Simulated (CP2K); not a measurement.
**A series of single points on AlNi**

System: AlNi (Pm-3m, 2 atoms in the cell).
Method: Kohn-Sham DFT of a periodic cell, PBEsol, GTH-PBE with UZH-TZVP basis, spin-polarised (CP2K 2026.2).

The 6 runs differ only in the geometry, by an even scaling of the cell at fixed fractional positions. The structure derives from an entry of the Crystallography Open Database.

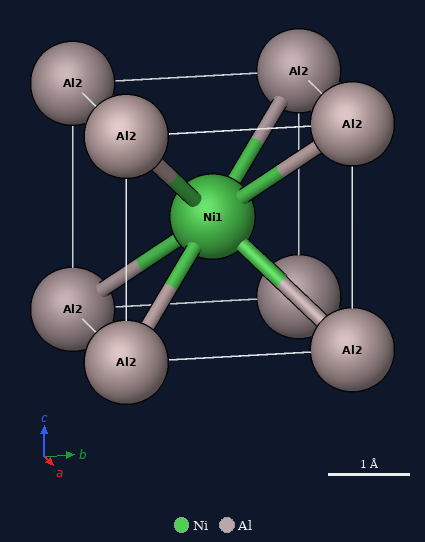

Figure 1. The structure of run 4 (ball-and-stick view of the cell of the calculation, seen slightly off an axis; atoms are numbered from 1 in the order of the input).

**Input of run 4**
```
&GLOBAL
  PROJECT alni_eos
  RUN_TYPE ENERGY_FORCE
  PRINT_LEVEL LOW
&END GLOBAL
&FORCE_EVAL
  METHOD QS
  STRESS_TENSOR ANALYTICAL
  &DFT
    BASIS_SET_FILE_NAME BASIS_MOLOPT_UZH
    POTENTIAL_FILE_NAME POTENTIAL_UZH
    UKS T
    MULTIPLICITY 2
    WFN_RESTART_FILE_NAME previous-RESTART.kp
    &MGRID
      CUTOFF 650
      REL_CUTOFF 60
      NGRIDS 4
    &END MGRID
    &QS
      METHOD GPW
      EPS_DEFAULT 1.0E-9
    &END QS
    &KPOINTS
      SCHEME MONKHORST-PACK 9 9 9
      GAMMA_CENTERED T
      SYMMETRY T
      SYMMETRY_BACKEND SPGLIB
    &END KPOINTS
    &SCF
      SCF_GUESS RESTART
      EPS_SCF 1.0E-6
      MAX_SCF 150
      ADDED_MOS 13 14
      CHOLESKY OFF
      EPS_EIGVAL 1.0E-7
      &DIAGONALIZATION ON
        ALGORITHM STANDARD
      &END DIAGONALIZATION
      &MIXING ON
        METHOD BROYDEN_MIXING
        ALPHA 0.2
        BETA 1.5
        NBUFFER 10
      &END MIXING
      &SMEAR ON
        METHOD FERMI_DIRAC
        ELECTRONIC_TEMPERATURE [K] 116.045
      &END SMEAR
    &END SCF
    &XC
      &XC_FUNCTIONAL
        &GGA_X_PBE_SOL
        &END GGA_X_PBE_SOL
        &GGA_C_PBE_SOL
        &END GGA_C_PBE_SOL
      &END XC_FUNCTIONAL
    &END XC
    &PRINT
      &KPOINTS ON
      &END KPOINTS
      &MULLIKEN ON
      &END MULLIKEN
      &MO ON
        ENERGIES T
        OCCUPATION_NUMBERS T
        &EACH
          QS_SCF 0
        &END EACH
        ADD_LAST NUMERIC
      &END MO
    &END PRINT
  &END DFT
  &SUBSYS
    &CELL
      A 2.9000800262 0.0000000000 0.0000000000
      B 0.0000000000 2.9000800262 0.0000000000
      C 0.0000000000 0.0000000000 2.9000800262
      PERIODIC XYZ
    &END CELL
    &COORD
      SCALED
      Ni  0.5000000000 0.5000000000 0.5000000000
      Al  0.0000000000 0.0000000000 0.0000000000
    &END COORD
    &KIND Ni
      BASIS_SET TZVP-MOLOPT-PBE-GTH-q18
      POTENTIAL GTH-PBE-q18
      MAGNETIZATION 1.0
    &END KIND
    &KIND Al
      BASIS_SET TZVP-MOLOPT-PBE-GTH-q3
      POTENTIAL GTH-PBE-q3
    &END KIND
    &PRINT
      &ATOMIC_COORDINATES ON
      &END ATOMIC_COORDINATES
      &CELL ON
      &END CELL
    &END PRINT
  &END SUBSYS
  &PRINT
    &FORCES ON
    &END FORCES
    &STRESS_TENSOR ON
    &END STRESS_TENSOR
  &END PRINT
&END FORCE_EVAL
```

Command:
```bash
OMP_NUM_THREADS=2 cp2k.psmp -i alni_eos.inp -o alni_eos.out
```

Run 5 differs from it as follows:
```diff
-      A 2.9000800262 0.0000000000 0.0000000000
-      B 0.0000000000 2.9000800262 0.0000000000
-      C 0.0000000000 0.0000000000 2.9000800262
+      A 2.9189122424 0.0000000000 0.0000000000
+      B 0.0000000000 2.9189122424 0.0000000000
+      C 0.0000000000 0.0000000000 2.9189122424
```

**Results, with one run withheld**

```csv
run,volume per atom (Å³),"free energy per atom, from the lowest run given (meV)",pressure (GPa)
1,11.239,15.53,9.32
2,11.478,4.75,5.11
3,11.717,0.00,1.33
4,12.196,5.98,−5.12
5,12.435,?,?
6,12.674,29.31,−10.32
```

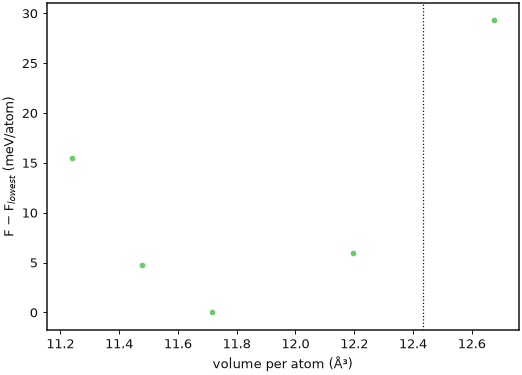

Figure 2. Free energy per atom of the runs given; the dotted line marks run 5.

Estimate the energy of run 5 from the others.

A cubic polynomial in V^(−2/3) (the Birch–Murnaghan form), fitted to the 5 runs given, misses them by at most 0.02 meV per atom. With x = V^(−2/3) − 0.19247 Å⁻², it reads F = −0.34243 − 284.47 x + 3.7903e+05 x² + 3.518e+05 x³ (meV per atom). At run 5 it gives 15.71 meV per atom, and the run itself gives 15.71. The slope of the fit gives a pressure −dF/dV of −7.86 GPa there, and the run prints −7.86 GPa. The fit has its minimum at 11.808 Å³ per atom, where V d²F/dV² gives 170 GPa: the bulk modulus at this level, since symmetry fixes the shape and the positions.

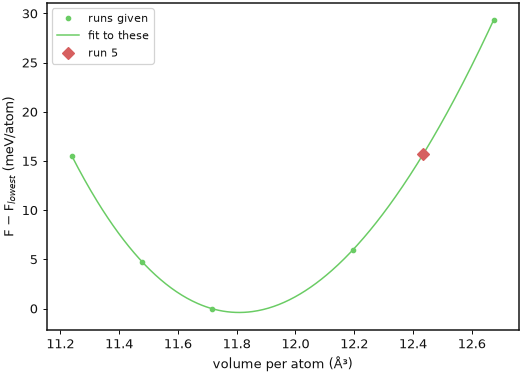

Figure 3. The fit and the withheld run.

**Some lines of the output (run 5)**
```
[...]
 CELL_REF| Volume [angstrom^3]:                                        24.869274
                        Smear method:                                FERMI_DIRAC
  Step     Update method      Time    Convergence         Total energy    Change
  Fermi energy:                                                 0.37903425526086
  Total energy:                                              -171.70405064711318
  Total energy (extrapolated to T->0):                       -171.70404895481656
 MO| E(Fermi):            0.379034 a.u.         10.314047 eV
 MO| Band gap:            0.026681 a.u.          0.726026 eV
 MO| Band gap:            0.090431 a.u.          2.460742 eV
 MO| Band gap:            0.030642 a.u.          0.833821 eV
 MO| Band gap:            0.091210 a.u.          2.481951 eV
 MO| Band gap:            0.040174 a.u.          1.093186 eV
 MO| Band gap:            0.047059 a.u.          1.280537 eV
 MO| Band gap:            0.038441 a.u.          1.046041 eV
```

Run times: 6 timed runs behind this (PBEsol single point; inputs of 2 atoms) needed 68 s to 1.8 min of wall time each (median 1.7 min), on 2 threads of AMD EPYC 9R14 (Zen 4). The hosts were shared with other jobs.
